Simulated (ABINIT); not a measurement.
# Excitons of AlAs (F-43m): kernels and approximations, part 2 of 3

Wanted: excitons and ε₂ of AlAs (F-43m), with cost.

ABINIT 10.8.3; PBE and many-body steps on it, plane waves. Known limits of the many-body steps: not at the basis limit; no spin-orbit coupling; bindings not settled in the k mesh.

So far. Step 4 (Self-energy, 6×6×6 mesh, 100 bands, screening to 149.7 …): The gap on the mesh goes from 1.44 eV to 1.91 eV, a correction of +0.48 eV. Step 5 (Excitons): The lowest state lies at 2.333 eV, 0.190 eV under the direct gap.

## 6. Triplet (no exchange term)

Level of this step: Bethe-Salpeter equation on PBE with a scissors shift, plane waves, norm-conserving pseudopotentials (ABINIT).

File run.abi:

```
acell 3*1.0 Angstrom
rprim 
  0.000000000000 2.830400000000 2.830400000000
  2.830400000000 0.000000000000 2.830400000000
  2.830400000000 2.830400000000 -0.000000000000
ntypat 2
znucl 13 33
natom 2
typat 1 2
xred 
  0.000000000000 0.000000000000 0.000000000000
  0.250000000000 0.250000000000 0.250000000000
pp_dirpath "pseudos"
pseudos "Al.upf, As.upf"
ecut 44
ngkpt 6 6 6
nshiftk 1
shiftk 0 0 0
kptopt 1
chksymbreak 0
istwfk *1
occopt 1
irdwfk 1
optdriver 99
bs_calctype 1
mbpt_sciss 0.478 eV
bs_loband 11
nband 16
bs_exchange_term 0
bs_coulomb_term 11
bs_coupling 0
bs_algorithm 1
bs_freq_mesh 0 7 0.05 eV
zcut 0.15 eV
ecuteps 4
ecutwfn 22
inclvkb 2
irdscr 1
indata_prefix "in"
outdata_prefix "out"
tmpdata_prefix "tmp"
```

On the command line:

```console
OMP_NUM_THREADS=1 mpirun -n 8 abinit run.abi > log
```

Numbers of over 12 decimals in the logs are rounded to 6 here.

The log of the run:

```text
.Version 10.8.3 of ABINIT. v10.8.2 released Aug 2026.

 Symmetries : space group F-4 3 m (#216); Bravais cF (face-center cubic)
[... echo of the input left out ...]
== DATASET  1 ==================================================================
-   mpi_nproc: 8, omp_nthreads: 1 (-1 if OMP is not activated)

--- !DatasetInfo
iteration_state: {dtset: 1, }
dimensions: {natom: 2, nkpt: 16, mband: 16, nsppol: 1, nspinor: 1, nspden: 1, mpw: 1527, }
cutoff_energies: {ecut:  22.0, pawecutdg:  -1.0, }
electrons: {nelect:   2.60000000E+01, charge:   0.00000000E+00, occopt:   1.00000000E+00, tsmear:   1.00000000E-02, }

 Exciton: Calculation of dielectric properties by solving the Bethe-Salpeter equation
 in frequency domain and reciprocal space on a transitions basis set.
 Based on a program developed by L. Reining, V. Olevano, F. Sottile,
 S. Albrecht, and G. Onida. Incorporated in ABINIT by M. Giantomassi.

.Using double precision arithmetic ; gwpc =  8

[... cell and pseudopotentials left out ...]
--------------------------------------------------------------------------------

 ==== K-mesh for the wavefunctions ====
 Number of points in the irreducible wedge :    16
[... list of points left out ...]
 Together with 24 symmetry operations and time-reversal symmetry
 yields   216 points in the full Brillouin Zone.

 ==== Q-mesh for the screening function ====
 Number of points in the irreducible wedge :    16
[... list of points left out ...]
 Together with 24 symmetry operations and time-reversal symmetry
 yields   216 points in the full Brillouin Zone.

 vcoul_init : cutoff-mode = AUXILIARY_FUNCTION
 q-points for optical limit:   1
     1)      0.000010    0.000020    0.000030
 setmesh: FFT mesh size selected  =    24x   24x   24
[...]
q = (  0.851269  0.851269  0.000000) [r.l.u.]
 Number of electrons calculated from density =   25.6673; Expected =   26.0000
 average of density, n =  0.083871
 r_s =    1.4172
 omega_plasma =   27.9358 [eV]

. Writing resonant excitonic Hamiltonian on file out_BSR; file size=   0.03 [Gb].
 Direct diagonalization of the resonant excitonic Hamiltonian, Matrix size= 1944
. Using LAPACK sequential version.
 Excitonic eigenvalues in eV up to n=   32
   2.32514   2.32549   2.32613   3.17019   3.18260   3.18277   3.22232   3.22522
   3.22537   3.24949   3.25003   3.28053   3.28088   3.30460   3.31341   3.31356
   3.31964   3.32054   3.32056   3.32279   3.32298   3.32322   3.32404   3.32420
   3.32432   3.32464   3.32474   3.37014   3.37023   3.37032   3.38477   3.38488

 First excitonic eigenvalue=    2.33 [eV]
 Last  excitonic eigenvalue=   16.04 [eV]

 GW  direct gap       2.52  0.00 [eV]
 EXC direct gap       2.33  0.00 [eV]
 EXC binding energy   0.20  0.00 [eV]

 Excitonic eigenvalues up to the GW energy gap [eV]
  1 (  2.33  0.00)
  2 (  2.33  0.00)
  3 (  2.33  0.00)

 Macroscopic dielectric function:
 omega [eV] <KS_RPA_nlf>  <GW_RPA_nlf>  <BSE>
   0.0000  11.1675   0.0000  10.0565   0.0000  11.8019   0.0000
   0.0500  11.1694   0.0113  10.0577   0.0075  11.8039   0.0125
   0.1000  11.1750   0.0226  10.0614   0.0150  11.8101   0.0250
[...]
0.4000  11.2885   0.0932  10.1369   0.0614  11.9361   0.1032
   0.4500  11.3213   0.1059  10.1586   0.0696  11.9724   0.1170

 Writing KS-RPA macroscopic dielectric function without local fields to file: out_RPA_NLF_MDF
 Writing GW-RPA macroscopic dielectric function without local fields to file: out_GW_NLF_MDF
 Writing EXC Macroscopic dielectric function to file: out_EXC_MDF

== END DATASET(S) ==============================================================
================================================================================

 -outvars: echo values of variables after computation  --------
           etotal      0.0000000000E+00
            nband          16
             nkpt          16
          spgroup         216
 [... the other variables as echoed above ...]

 Calculation completed.
```

Wall time 86 s (8 MPI ranks of Arm Neoverse V1, shared host); peak memory 0.82 GiB.

The lowest triplet lies at 2.325 eV; without spin-orbit coupling triplets are dark, so no spectrum is read.

## 7. Beyond Tamm-Dancoff

run.abi: that of step 6 with these lines changed.

```diff
@@ -27,6 +27,6 @@
 bs_loband 11
-nband 16
-bs_exchange_term 0
+nband 15
+bs_exchange_term 1
 bs_coulomb_term 11
-bs_coupling 0
+bs_coupling 1
 bs_algorithm 1
```

The log of the run:

```text
.Version 10.8.3 of ABINIT. v10.8.2 released Aug 2026.

 Symmetries : space group F-4 3 m (#216); Bravais cF (face-center cubic)
[... echo of the input left out ...]
== DATASET  1 ==================================================================
-   mpi_nproc: 8, omp_nthreads: 1 (-1 if OMP is not activated)

--- !DatasetInfo
iteration_state: {dtset: 1, }
dimensions: {natom: 2, nkpt: 16, mband: 15, nsppol: 1, nspinor: 1, nspden: 1, mpw: 1527, }
cutoff_energies: {ecut:  22.0, pawecutdg:  -1.0, }
electrons: {nelect:   2.60000000E+01, charge:   0.00000000E+00, occopt:   1.00000000E+00, tsmear:   1.00000000E-02, }

 Exciton: Calculation of dielectric properties by solving the Bethe-Salpeter equation
 in frequency domain and reciprocal space on a transitions basis set.
 Based on a program developed by L. Reining, V. Olevano, F. Sottile,
 S. Albrecht, and G. Onida. Incorporated in ABINIT by M. Giantomassi.

.Using double precision arithmetic ; gwpc =  8

[... cell and pseudopotentials left out ...]
--------------------------------------------------------------------------------

 ==== K-mesh for the wavefunctions ====
 Number of points in the irreducible wedge :    16
[... list of points left out ...]
 Together with 24 symmetry operations and time-reversal symmetry
 yields   216 points in the full Brillouin Zone.

 ==== Q-mesh for the screening function ====
 Number of points in the irreducible wedge :    16
[... list of points left out ...]
 Together with 24 symmetry operations and time-reversal symmetry
 yields   216 points in the full Brillouin Zone.

 vcoul_init : cutoff-mode = AUXILIARY_FUNCTION
 q-points for optical limit:   1
     1)      0.000010    0.000020    0.000030
 setmesh: FFT mesh size selected  =    24x   24x   24
[...]
q = (  0.982961  0.000000  0.000000) [r.l.u.]
 q = (  0.000000  0.982961  0.000000) [r.l.u.]
 q = (  0.000000  0.000000  0.982961) [r.l.u.]
 q = (  0.000000  0.851269  0.851269) [r.l.u.]
 q = (  0.851269  0.000000  0.851269) [r.l.u.]
 q = (  0.851269  0.851269  0.000000) [r.l.u.]
 Number of electrons calculated from density =   25.6673; Expected =   26.0000
 average of density, n =  0.083871
 r_s =    1.4172
 omega_plasma =   27.9358 [eV]

. Writing resonant excitonic Hamiltonian on file out_BSR; file size=   0.01 [Gb].
. Writing coupling excitonic Hamiltonian on file out_BSC; file size=   0.01 [Gb].
. Direct diagonalization of the full excitonic Hamiltonian, Matrix size= 2592
. Using LAPACK sequential version to solve FHv = ev with H positive definite.
 First excitonic eigenvalue:    2.33 [eV].
 Last  excitonic eigenvalue:   11.72 [eV].

 GW  direct gap       2.52  0.00 [eV]
 EXC direct gap       2.33  0.00 [eV]
 EXC binding energy   0.19  0.00 [eV]

 Excitonic eigenvalues up to the GW energy gap [eV]
*** (  2.33  0.00)
*** (  2.33  0.00)
*** (  2.33  0.00)

 Macroscopic dielectric function:
 omega [eV] <KS_RPA_nlf>  <GW_RPA_nlf>  <BSE>
   0.0000  10.4119   0.0000   9.3560   0.0000   9.9786   0.0000
   0.0500  10.4137   0.0109   9.3572   0.0073   9.9802   0.0101
   0.1000  10.4191   0.0219   9.3608   0.0145   9.9852   0.0201
[...]
0.4000  10.5294   0.0907   9.4337   0.0594  10.0864   0.0829
   0.4500  10.5614   0.1030   9.4547   0.0673  10.1157   0.0941

 Writing KS-RPA macroscopic dielectric function without local fields to file: out_RPA_NLF_MDF
 Writing GW-RPA macroscopic dielectric function without local fields to file: out_GW_NLF_MDF
 Writing EXC Macroscopic dielectric function to file: out_EXC_MDF

== END DATASET(S) ==============================================================
================================================================================

 -outvars: echo values of variables after computation  --------
           etotal      0.0000000000E+00
            nband          15
             nkpt          16
          spgroup         216
 [... the other variables as echoed above ...]

 Calculation completed.
```

It took 2.3 min on 8 MPI ranks; peak memory 0.89 GiB; 18 min of CPU time.

Numbers from this step:

```yaml
direct_gap_of_the_transition_levels: 2.522 eV
transitions_in_the_window: 1296
lowest_state: 2.33 eV
binding_of_the_lowest_state_below_the_direct_gap: 0.1924 eV
coulomb_term_of_one_mesh_cell: 0.1886 eV
```

The binding is 1.0 times the screened Coulomb term of one mesh cell (0.19 eV), so it is not shown settled.

The lowest state lies at 2.330 eV, 0.192 eV under the direct gap.

## 8. Dielectric constant by perturbation theory

ε∞ sets how strongly the crystal screens. Perturbation theory gives it with local fields and without a sum over empty bands.

This step: DFT, PBE, linear response to an electric field, plane waves, norm-conserving pseudopotentials.

File run.abi:

```
acell 3*1.0 Angstrom
rprim 
  0.000000000000 2.830400000000 2.830400000000
  2.830400000000 0.000000000000 2.830400000000
  2.830400000000 2.830400000000 -0.000000000000
ntypat 2
znucl 13 33
natom 2
typat 1 2
xred 
  0.000000000000 0.000000000000 0.000000000000
  0.250000000000 0.250000000000 0.250000000000
pp_dirpath "pseudos"
pseudos "Al.upf, As.upf"
ecut 44
ngkpt 8 8 8
nshiftk 1
shiftk 0.5 0.5 0.5
chksymbreak 0
ndtset 3
nband 13
occopt 1
istwfk *1
nstep 60
tolwfr1 1e-18
iscf2 -3
rfelfd2 2
kptopt2 2
getwfk2 1
tolwfr2 1e-18
rfelfd3 3
kptopt3 2
getwfk3 1
getddk3 2
tolvrs3 1e-08
rfdir 1 1 1
nqpt2 1
nqpt3 1
qpt 0 0 0
prtwf3 0
prtden 0
optforces1 0
optstress1 0
kptopt1 1
indata_prefix "in"
outdata_prefix "out"
tmpdata_prefix "tmp"
```

The log of the run:

```text
.Version 10.8.3 of ABINIT. v10.8.2 released Aug 2026.

 DATASET    1 : space group F-4 3 m (#216); Bravais cF (face-center cubic)
[... echo of the input left out ...]
== DATASET  1 ==================================================================
-   mpi_nproc: 8, omp_nthreads: 1 (-1 if OMP is not activated)

--- !DatasetInfo
iteration_state: {dtset: 1, }
dimensions: {natom: 2, nkpt: 60, mband: 13, nsppol: 1, nspinor: 1, nspden: 1, mpw: 4286, }
cutoff_energies: {ecut:  44.0, pawecutdg:  -1.0, }
[...]
(from electric field response)
   if specified in the inputs, charge neutrality has been imposed
     j1       j2             matrix element
  dir pert dir pert     real part    imaginary part

[...]
2    2   3    4        -0.0000000000         0.0000000000
   3    2   3    4        -2.1177301509         0.0000000000

== END DATASET(S) ==============================================================
================================================================================

 -outvars: echo values of variables after computation  --------
          spgroup         216
 [... the other variables as echoed above ...]

 Calculation completed.
```

It took 5.4 min on 8 MPI ranks; peak memory 1.5 GiB.

The field response gives a mean ε∞ of 9.42, which the model screening below takes as its input.

## 9. Model screening

This step: Bethe-Salpeter equation on PBE with a scissors shift, plane waves, norm-conserving pseudopotentials.

File run.abi:

```
acell 3*1.0 Angstrom
rprim 
  0.000000000000 2.830400000000 2.830400000000
  2.830400000000 0.000000000000 2.830400000000
  2.830400000000 2.830400000000 -0.000000000000
ntypat 2
znucl 13 33
natom 2
typat 1 2
xred 
  0.000000000000 0.000000000000 0.000000000000
  0.250000000000 0.250000000000 0.250000000000
pp_dirpath "pseudos"
pseudos "Al.upf, As.upf"
ecut 44
ngkpt 6 6 6
nshiftk 1
shiftk 0 0 0
kptopt 1
chksymbreak 0
istwfk *1
occopt 1
irdwfk 1
optdriver 99
bs_calctype 1
mbpt_sciss 0.478 eV
bs_loband 11
nband 16
bs_exchange_term 1
bs_coulomb_term 21
bs_coupling 0
bs_algorithm 2
bs_freq_mesh 0 9 0.05 eV
zcut 0.15 eV
ecuteps 4
ecutwfn 22
inclvkb 2
mdf_epsinf 9.42
irdden 1
bs_haydock_niter 300
bs_haydock_tol -0.02 0
indata_prefix "in"
outdata_prefix "out"
tmpdata_prefix "tmp"
```

The log of the run:

```text
.Version 10.8.3 of ABINIT. v10.8.2 released Aug 2026.

 Symmetries : space group F-4 3 m (#216); Bravais cF (face-center cubic)
[... echo of the input left out ...]
== DATASET  1 ==================================================================
-   mpi_nproc: 8, omp_nthreads: 1 (-1 if OMP is not activated)

--- !DatasetInfo
iteration_state: {dtset: 1, }
dimensions: {natom: 2, nkpt: 16, mband: 16, nsppol: 1, nspinor: 1, nspden: 1, mpw: 1527, }
cutoff_energies: {ecut:  22.0, pawecutdg:  -1.0, }
[...]
0.0500  11.1694   0.0113  10.0577   0.0075  10.8329   0.0101
   0.1000  11.1750   0.0226  10.0614   0.0150  10.8379   0.0202
[...]
0.4000  11.2885   0.0932  10.1369   0.0614  10.9395   0.0832
   0.4500  11.3213   0.1059  10.1586   0.0696  10.9688   0.0943

== END DATASET(S) ==============================================================
================================================================================

 -outvars: echo values of variables after computation  --------
           etotal      0.0000000000E+00
            nband          16
             nkpt          16
          spgroup         216
 [... the other variables as echoed above ...]

 Calculation completed.
```

Run time: 56 s. Hardware: 8 MPI ranks; peak memory 0.79 GiB; 7.5 min of CPU time.

This step gave:

- direct gap of the transition levels: 2.522 eV
- transitions in the window: 1944
- Coulomb term of one mesh cell: 0.2029 eV

## 10. Empty states on the mesh, 6×6×6 mesh, 27 bands

This step: DFT, PBE, plane waves, norm-conserving pseudopotentials.

File run.abi:

```
acell 3*1.0 Angstrom
rprim 
  0.000000000000 2.830400000000 2.830400000000
  2.830400000000 0.000000000000 2.830400000000
  2.830400000000 2.830400000000 -0.000000000000
ntypat 2
znucl 13 33
natom 2
typat 1 2
xred 
  0.000000000000 0.000000000000 0.000000000000
  0.250000000000 0.250000000000 0.250000000000
pp_dirpath "pseudos"
pseudos "Al.upf, As.upf"
ecut 44
ngkpt 6 6 6
nshiftk 1
shiftk 0.11 0.21 0.31
kptopt 3
chksymbreak 0
iscf -2
irdden 1
istwfk *1
nband 27
nbdbuf 4
tolwfr 1e-09
nstep 60
prtvol 0
indata_prefix "in"
outdata_prefix "out"
tmpdata_prefix "tmp"
```

The log of the run:

```text
.Version 10.8.3 of ABINIT. v10.8.2 released Aug 2026.

 Symmetries : space group F-4 3 m (#216); Bravais cF (face-center cubic)
[... echo of the input left out ...]
== DATASET  1 ==================================================================
-   mpi_nproc: 8, omp_nthreads: 1 (-1 if OMP is not activated)

--- !DatasetInfo
iteration_state: {dtset: 1, }
dimensions: {natom: 2, nkpt: 216, mband: 27, nsppol: 1, nspinor: 1, nspden: 1, mpw: 4286, }
cutoff_energies: {ecut:  44.0, pawecutdg:  -1.0, }
[...]
-1.10117   -0.27270    0.15409    0.16084    0.16218    0.24593    0.31916    0.32269
   0.32393    0.48709    0.49353    0.49490    0.58345    0.58557    0.59320    0.71807
   1.01978    1.02424    1.03264
 prteigrs : prtvol=0 or 1, do not print more k-points.

== END DATASET(S) ==============================================================
================================================================================

 -outvars: echo values of variables after computation  --------
            nband          27
             nkpt         216
          spgroup         216
 [... the other variables as echoed above ...]

 Calculation completed.
```

The job ended after 55 s (8 MPI ranks; peak memory 0.89 GiB).

This step gave:

* gap: 1.506 eV
* k of the valence top: 0.0183, 0.035, 0.0517
* k of the conduction bottom: 0.0183, -0.465, -0.4483
* least direct gap: 2.279 eV
* k points computed: 216
* lowest point of the top converged band, above the valence top: 11.73 eV

On this mesh the gap is 1.506 eV.

## 11. Shifted k mesh (6×6×6)

This step: Bethe-Salpeter equation on PBE with a scissors shift, plane waves, norm-conserving pseudopotentials.

run.abi: that of step 10 with these lines changed.

```diff
@@ -20,10 +20,23 @@
 chksymbreak 0
-iscf -2
+istwfk *1
+occopt 1
+irdwfk 1
+optdriver 99
+bs_calctype 1
+mbpt_sciss 0.478 eV
+bs_loband 11
+nband 17
+bs_exchange_term 1
+bs_coulomb_term 21
+bs_coupling 0
+bs_algorithm 2
+bs_freq_mesh 0 9 0.05 eV
+zcut 0.15 eV
+ecuteps 3
+ecutwfn 22
+inclvkb 2
+mdf_epsinf 9.42
 irdden 1
-istwfk *1
-nband 27
-nbdbuf 4
-tolwfr 1e-09
-nstep 60
-prtvol 0
+bs_haydock_niter 300
+bs_haydock_tol -0.02 0
 indata_prefix "in"
```

The log of the run:

```text
.Version 10.8.3 of ABINIT. v10.8.2 released Aug 2026.

 Symmetries : space group F-4 3 m (#216); Bravais cF (face-center cubic)
[... echo of the input left out ...]
== DATASET  1 ==================================================================
-   mpi_nproc: 8, omp_nthreads: 1 (-1 if OMP is not activated)

--- !DatasetInfo
iteration_state: {dtset: 1, }
dimensions: {natom: 2, nkpt: 216, mband: 17, nsppol: 1, nspinor: 1, nspden: 1, mpw: 1526, }
cutoff_energies: {ecut:  22.0, pawecutdg:  -1.0, }
[...]
0.0500  10.3987   0.0088   9.4348   0.0061  10.3235   0.0085
   0.1000  10.4030   0.0176   9.4378   0.0122  10.3277   0.0171
[...]
0.4000  10.4915   0.0722   9.4991   0.0497  10.4134   0.0698
   0.4500  10.5170   0.0818   9.5167   0.0562  10.4381   0.0791

== END DATASET(S) ==============================================================
================================================================================

 -outvars: echo values of variables after computation  --------
           etotal      0.0000000000E+00
            nband          17
             nkpt         216
          spgroup         216
 [... the other variables as echoed above ...]

 Calculation completed.
```

The job ended after 1.7 min (8 MPI ranks; peak memory 3.1 GiB; 14 min of CPU time).

Numbers from this step:

* direct gap of the transition levels: 2.757 eV
* transitions in the window: 2592
* Coulomb term of one mesh cell: 0.2029 eV

The ε₂ has structure finer than the step of the table below, so its rows give means over 0.5 eV, whole bins alone (the curve runs from 0 to 9 eV). Peaks (eV: height): BSE 3.35: 23.9, 4.30: 33.7; no electron-hole interaction 3.65: 16.7, 4.70: 37.5; Kohn-Sham, no shift 3.15: 16.8, 4.25: 37.4.

Mean over the three Cartesian directions of q; broadening 0.15 eV; transition window only. Limits: finite bands, cutoff and mesh; no spin-orbit coupling; exciton not shown settled in the k mesh. Table of ε₂ by photon energy; means over each step:

```
photon energy (eV)     BSE  no electron-hole interaction  Kohn-Sham, no shift
               0.5  0.0883                        0.0626               0.0914
               1.0   0.200                         0.138                0.209
               1.5   0.381                         0.247                0.418
               2.0   0.830                         0.456                 1.27
               2.5    3.23                          1.39                 2.89
               3.0    7.49                          2.95                 10.8
               3.5    18.7                          11.3                 11.1
               4.0    20.9                          11.1                 26.5
               4.5    25.9                          27.5                 21.6
               5.0    8.80                          20.4                 9.96
               5.5    7.58                          9.89                 11.4
               6.0    7.99                          11.4                 8.16
               6.5    5.46                          8.03                 6.36
               7.0    4.82                          6.32                 5.45
               7.5    4.38                          5.42                 3.72
               8.0    2.94                          3.63                 2.38
               8.5    2.14                          2.34                 1.50
```

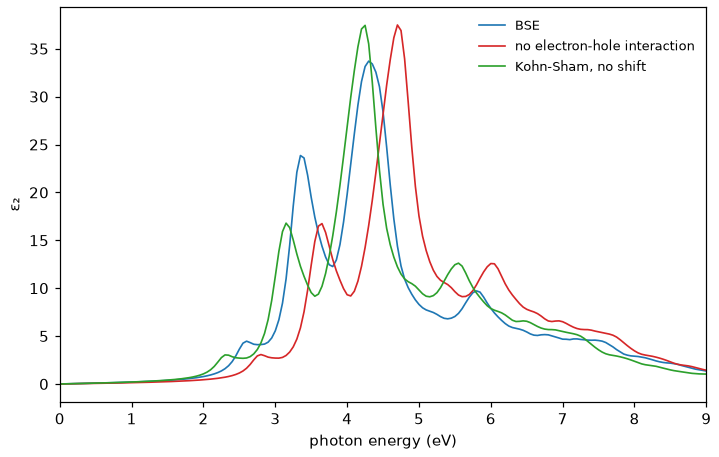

ε₂ against photon energy.

(Part 2 of 3 ends here.)

[Paths, hosts, dates, memory and timing lines, banners, echoed tables and standing remarks are left out of the program output.]

[Logs are printed without paths, hosts, clocks, repeated set-up lines and the standing remarks that a program may print on its own settings, such as how far it seeks lower states.]

[Runs of the session that timed out or met a known fault of the program may be left out.]

[Hosts, paths, dates, database ids (printed as entryN), source tags and the programs' standing remarks are cut or masked in the printed files.]

[G0W0 gaps are taken among the corrected bands and points alone; a level outside them can change the order at an edge.]

[Where the unnamed code stands beside ABINIT at settings called matched, ABINIT's density can come from a denser mesh and the files from another edition; pairs whose starting gaps differed by over 0.03 eV were left out, so agreement reads better than it is.]
